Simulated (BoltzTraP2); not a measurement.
# MoSe₂: S against the chemical potential

MoSe₂ in the hexagonal space group P6₃/mmc; a = 3.288 Å and c = 12.900 Å. Bands from the unnamed code with PBE and spin–orbit coupling, interpolated and summed by BoltzTraP2 with a constant relaxation time.

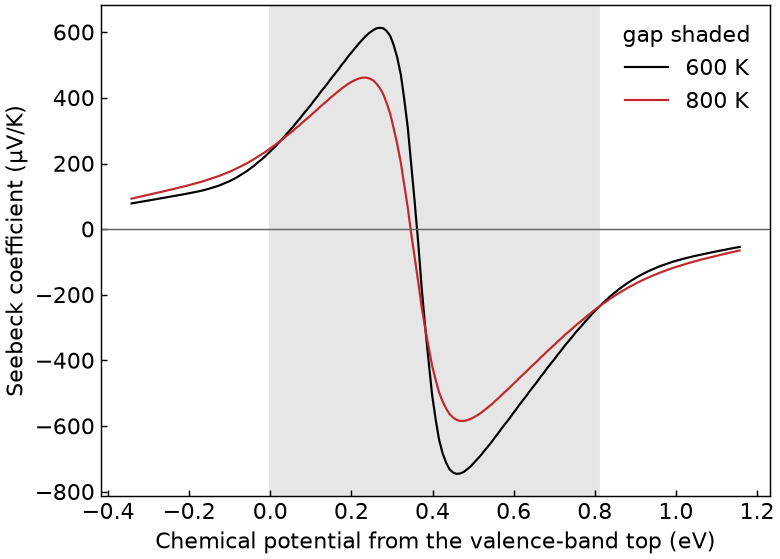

At 600 K S reaches 614 µV/K on the hole side of the gap and −746 µV/K on the electron side. It passes through zero at 0.36 eV, where the parts of holes and electrons cancel, close to the middle of the gap. The rule of Goldsmid and Sharp, E_g ≈ 2e|S|T at the largest |S|, gives 0.89 eV; the gap of these bands is 0.81 eV. PBE tends to make gaps too small, and the peaks with them.

Values given without a source come from calculations.

Measured cost of this study's runs, whether or not they are used above (PBE, spin-orbit, MoSe2, 6 atoms), all on 4 threads of Arm Neoverse V2, shared host:

| program | run | k-mesh | cutoff | dense mesh | wall time |
| --- | --- | --- | --- | --- | --- |
| unnamed code | SCF | 9×9×2 | 420 eV | – | 20 s |
| unnamed code | SCF, dense-mesh levels and bands, from a saved state | 9×9×2 | 420 eV | 18×18×4 | 2.8 min |
| BoltzTraP2 | BoltzTraP2 interpolation and integration | – | – | 18×18×4 | 4.1 s |
